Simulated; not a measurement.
# Valence photoemission of CdBr₂: which shell makes which peak

CdBr₂ (space group R3̄m, No. 166), with a = 4.018 Å and c = 39.682 Å. Calculated with the LDA functional (a plane-wave cutoff of 420 eV and 8 × 8 × 8 k-points); the density of states was taken on 12 × 12 × 12 k-points. Each shell's density of states is weighted with its atomic cross section and broadened (Gaussian of 0.2 eV, Lorentzian of 0.1 eV growing by 0.08 eV per eV of depth).

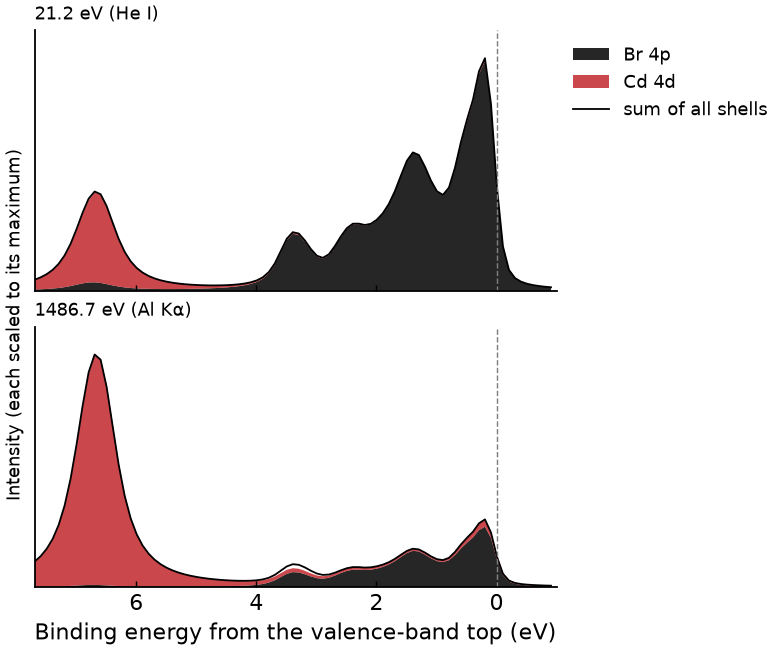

At 21.2 eV the plotted intensity is mainly Br 4p (80 %) with Cd 4d (20 %). At 1486.7 eV the plotted intensity is mostly Cd 4d (70 %) with Br 4p (29 %). The share of Cd 4d grows the most on going to the higher photon energy. Between 21.2 and 1486.7 eV the cross section per electron falls by a factor of 3600 for Br 4p and of 380 for Cd 4d. Deeper filled states (mostly Br 4s, near 13.4 eV) aren't shown.

The levels are Kohn–Sham ones, so measured peaks can lie elsewhere, and satellites and background are missing. LDA puts filled localised shells such as Cd 4d too high; measured ones lie deeper as a rule. The structure is taken as given: this run doesn't tell whether it is the form that the compound takes at room conditions.

Measured cost: 44 s on 2 threads of Arm Neoverse V1, shared host (SCF, fields at the nuclei and DOS, LDA, CdBr2, 6 atoms, k-mesh 8×8×8, cutoff 420 eV, dense mesh 12×12×12).
